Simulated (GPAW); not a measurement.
# Bands of WS₂ along high-symmetry lines

Tungstenite (WS₂) in the trigonal space group R3m, with a = 3.158 Å and c = 18.490 Å. The bands below were computed with LDA in GPAW (a plane-wave cutoff of 450 eV). Dots are the computed points. Zero is the top of the valence band.

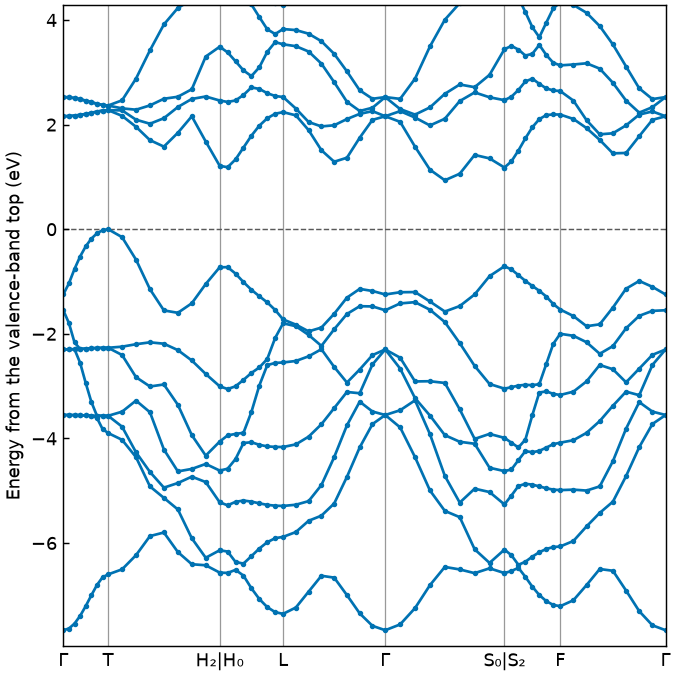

On the lines shown, the highest filled state is at T, the lowest empty one between Γ and S₀ (about 50 % of the way from Γ). The gap between them is 0.94 eV and indirect; the smallest vertical gap is 1.89 eV, at S₀. The top valence bands (7 of them) reach down to −7.7 eV. Gaps from LDA tend to fall short of measured ones, often by a third or more. No spin–orbit coupling is included, which for W changes the bands noticeably.

```
point  highest filled (eV)  lowest empty (eV)  difference (eV)
    Γ                −1.25               2.16             3.41
    T                 0.00               2.28             2.28
   H₂                −0.73               1.21             1.94
   H₀                −0.73               1.21             1.94
    L                −1.73               2.24             3.96
   S₀                −0.71               1.18             1.89
   S₂                −0.71               1.18             1.89
    F                −1.54               2.19             3.73
```

Wall times in the study that this comes from, which may hold more runs than are used here (GPAW, LDA, WS2, 3 atoms, cutoff 450 eV), all on 4 MPI ranks of Arm Neoverse V2, shared host:

| run | k-mesh | wall time |
| --- | --- | --- |
| SCF | 8×8×8 | 15 s |
| bands | – | 11 s |

Each time is that of one step. Some steps read the files of earlier runs, which need not all be listed here.
